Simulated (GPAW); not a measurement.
# Paramagnetic NMR shifts of CsVI₃ against temperature

CsVI₃, hexagonal, space group P6₃/mmc (No. 194). Its V ions each carry a spin of 3/2, and some of their spin density reaches the other nuclei. That density was computed in GPAW with revPBE (U = 3.2 eV on V), the atoms as given and all moments parallel, and scaled down to the polarisation that a field gives above the ordering temperature, as S(S + 1)/(T − θ), with θ set to zero, which leaves the size of the shifts rough.

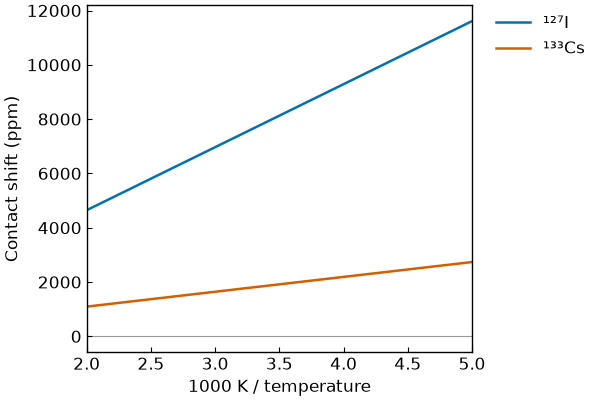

Of the nuclei drawn, I shifts most, from 10600 ppm at 220 K to 4840 ppm at 480 K. With θ = 0 the plot gives straight lines through the origin (Curie's law). Where the moments couple, real lines miss it. Ordinary chemical shifts hardly change with temperature, so such a plot tells the two apart. Orbital shifts and those from an anisotropic g aren't included.

The run (GPAW, SCF, revPBE+U, spin-polarised, CsVI3, 10 atoms, k-mesh 3×3×3, cutoff 500 eV) took 92 s on 4 MPI ranks of Arm Neoverse V1, shared host.
